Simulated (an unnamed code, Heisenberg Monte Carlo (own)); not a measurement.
# AlFe3: a mean-field model with two kinds of site, by hand

Given the couplings of AlFe3, at what temperature do the two kinds of site order in mean field, and which carries the larger order?

Calculated with the unnamed code; PBEsol; plane-wave spin-polarised DFT, collinear, PAW, exchange couplings from one run's states; PAW set soft_1.

In doubt: couplings from runs with rigid moments are approximate, which bears on exchange couplings and what follows from them.

## 1. The structure

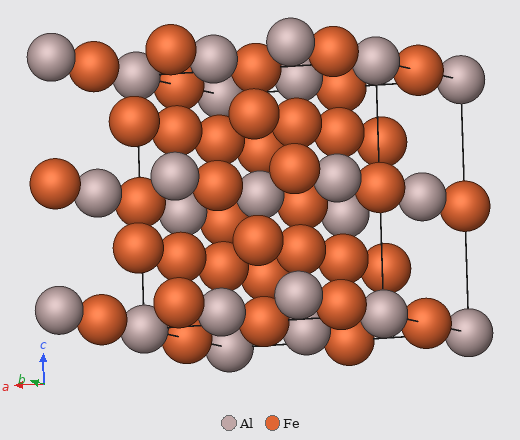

The starting structure, seen from a free direction (aluminium light grey, iron orange). 1×2×1 cells are drawn. This picture shows the conventional cell, with its axes. Some periodic images of atoms are drawn too.

As a file:

```cif
data_structure
_symmetry_space_group_name_H-M 'Fm-3m'
_symmetry_Int_Tables_number 225
_cell_length_a 5.7743
_cell_length_b 5.7743
_cell_length_c 5.7743
_cell_angle_alpha 90.000
_cell_angle_beta 90.000
_cell_angle_gamma 90.000
_cell_volume 192.53
loop_
_atom_site_label
_atom_site_type_symbol
_atom_site_symmetry_multiplicity
_atom_site_Wyckoff_symbol
_atom_site_fract_x
_atom_site_fract_y
_atom_site_fract_z
_atom_site_occupancy
Al1 Al 4 a 0.00000 0.00000 0.00000 1
Fe1 Fe 4 b 0.50000 0.00000 0.00000 1
Fe2 Fe 8 c 0.25000 0.75000 0.75000 1
```

## 2. Given

Input file input.yaml:

```yaml
crystal:
  lattice:
    - [0.0, 2.8871421494, 2.8871421494]
    - [2.8871421494, 0.0, 2.8871421494]
    - [2.8871421494, 2.8871421494, 0.0]
  atoms:
    - { symbol: Al, position: [0.0, 0.0, 0.0] }
    - { symbol: Fe, position: [0.5, 0.5, 0.5], spin: 2.4 }
    - { symbol: Fe, position: [0.25, 0.25, 0.25], spin: 1.9 }
    - { symbol: Fe, position: [0.75, 0.75, 0.75], spin: 1.9 }
magnetization:
  spin_polarized: true
kpoints:
  mp_grid: { grid: [12, 12, 12] }
  band_path:
    path:
      - [0.0, 0.0, 0.0]
      - [0.5, 0.0, 0.5]
      - [0.625, 0.25, 0.625]
      - [0.375, 0.375, 0.75]
      - [0.0, 0.0, 0.0]
      - [0.5, 0.5, 0.5]
      - [0.5, 0.25, 0.75]
    npoints: 11
hamiltonian:
  xc: pbesol
  pseudopotentials: { kind: paw, paw: { folder: soft_1 }, xc_functional: pbe }
scf:
  occupations: { method: fermi_dirac, width: 0.1 }
  lower_state_search: "off"
output:
  write_bands: true
  eigenstates:
    nscf_kmesh: { grid: [12, 12, 12] }
    top_band: c52
    exchange_couplings: { magnetic: [{ species: Fe }] }
checkpoint:
  read: ground.run
```

Command:

```console
$ dft run input.yaml --threads 4 --pin off --max-ram 8192MiB --backend cpu --events-out ev --progress --plain --runs-dir out
```

Numbers of over 12 decimals in the logs are rounded to 6 here.

Log:

```text
[...]
k-point 0 ↑: bands = [... 22 lower, 14.4016, 14.5858, 14.5858, 14.5858, 14.9240, 14.9240, 20.9872, 20.9872, ... 5 higher]
  k-point 1 ↑: bands = [... 22 lower, 14.3900, 14.4918, 14.5232, 14.5232, 14.9412, 14.9412, 19.7879, 20.6392, ... 5 higher]
  k-point 2 ↑: bands = [... 22 lower, 14.3032, 14.3032, 14.4313, 14.4313, 14.9565, 14.9565, 18.3424, 20.2705, ... 5 higher]
  k-point 71 ↓: bands = [... 22 lower, 15.2841, 15.8404, 16.6974, 16.6974, 16.8064, 16.8277, 17.3939, 17.3978, ... 5 higher]
[key lines of the parts left out:]
SCF converged after 2 iterations
Magnetization: 6.0496 μB (28.5248 up, 22.4752 down)
Free energy (F): -13871.833733 eV
Fermi energy:    15.507573 eV
```

Run time: 7.6 min. Hardware: 4 threads of Arm Neoverse V1, shared host; peak memory 1.8 GiB; 30 min of CPU time.

This run about the ferromagnetic state, at constrained moments, gave the couplings below, with E = −Σ J_ij e_i·e_j over ordered pairs of unit vectors. The magnetic atoms fall into two kinds: Fe(A) (Fe2) and Fe(B) (Fe3 and Fe4). For one atom of each kind the table lists the shells whose term z × |J| reaches 5 % of the larger total from either end (a cut chosen so that the result stays within 4 % of the full sum); s is +1 for parallel and −1 for opposed moments in this state.

| from | to | distance (Å) | z | s | J (meV) | z s J (meV) |
| --- | --- | --- | --- | --- | --- | --- |
| Fe(A) | Fe(B) | 2.50 | 8 | +1 | 24 | 192 |
| Fe(A) | Fe(B) | 6.29 | 24 | +1 | 0.664 | 15.9 |
| Fe(B) | Fe(A) | 2.50 | 4 | +1 | 24 | 96 |
| Fe(B) | Fe(A) | 6.29 | 12 | +1 | 0.664 | 7.97 |
| Fe(B) | Fe(B) | 2.89 | 6 | +1 | 7.92 | 47.5 |
| Fe(B) | Fe(B) | 4.08 | 12 | +1 | -1.18 | -14.2 |
| Fe(B) | Fe(B) | 5.00 | 4 | +1 | -3.18 | -12.7 |
| Fe(B) | Fe(B) | 5.00 | 4 | +1 | -2.87 | -11.5 |
| Fe(B) | Fe(B) | 5.77 | 6 | +1 | -1.86 | -11.2 |

## 3. The molecular fields

Let m_A and m_B be the thermal means along each atom's own direction. Each pair counts twice, so an atom of kind a feels h_a = 2 Σ_b M_ab m_b, with M_ab the sum of z s J from a to the atoms of kind b. For classical unit spins m_a ≈ h_a/(3 k_BT) near the transition, so order sets in where k_BT = (2/3) λ, with λ the largest eigenvalue of M.

| M (meV) | to Fe(A) | to Fe(B) |
| --- | --- | --- |
| from Fe(A) | 0 | 207.9 |
| from Fe(B) | 104.0 | -2 |

λ = (M_AA + M_BB)/2 + √[((M_AA − M_BB)/2)² + M_AB M_BA] = -1 + √[(1)² + 21619] = 146 meV, so T = 2 × 146.0 / (3 × 0.08617) = 1130 K. The program, with all shells, gives 1113 K.

## 4. What came out

```json
{
  "largest eigenvalue of M": "146 meV",
  "mean-field temperature by hand": "1130 K",
  "mean-field temperature of the program": "1113 K"
}
```

**Reading.** The 2 × 2 matrix gives a mean-field temperature of 1130 K, 1.5 % from the program's value. The eigenvector has m_B/m_A = 0.70: just below the transition Fe(A) carries the larger order. With fluctuations the other estimates are 599 K by Tyablikov, 741 K by Monte Carlo (own code), smoothed heat-capacity peak and 817 K by its susceptibility peak.

Caveats: On simple test lattices, Monte Carlo cells of this size put the heat-capacity peak about 5 % under the transition. In sibling runs with other settings (the kind of rotation and strain; 1 of 7 at rigid moments) the mean-field temperature, where this order stays the lowest by its couplings, runs from 728 to 1200 K. This exercise is set only for crystals whose listed pairs give the program's mean-field value within 4 %, so that agreement is no test of the method. Temperatures are for classical spins of fixed length. Moments collapsed or turned in other starts, so a Heisenberg model is a rough guide here. The cell is a computed entry of a database, at its computed volume; whether it is the phase that this substance takes at low temperature was not checked, so the results belong to this structure alone. The program's own search for lower states was off in the run that this rests on.

[Logs and program files are shortened in this print: banners, set-up blocks, solver, clock and traceback lines can be left out without a mark of their own.]

[Logs are printed without paths, hosts, clocks, repeated set-up lines and the standing remarks that a program may print on its own settings, such as how far it seeks lower states.]

[Hosts, paths, dates, database ids (printed as entryN), source tags and the programs' standing remarks are cut or masked in the printed files.]

[Where a cell is said to come from a database of computed structures, the database is the Materials Project.]
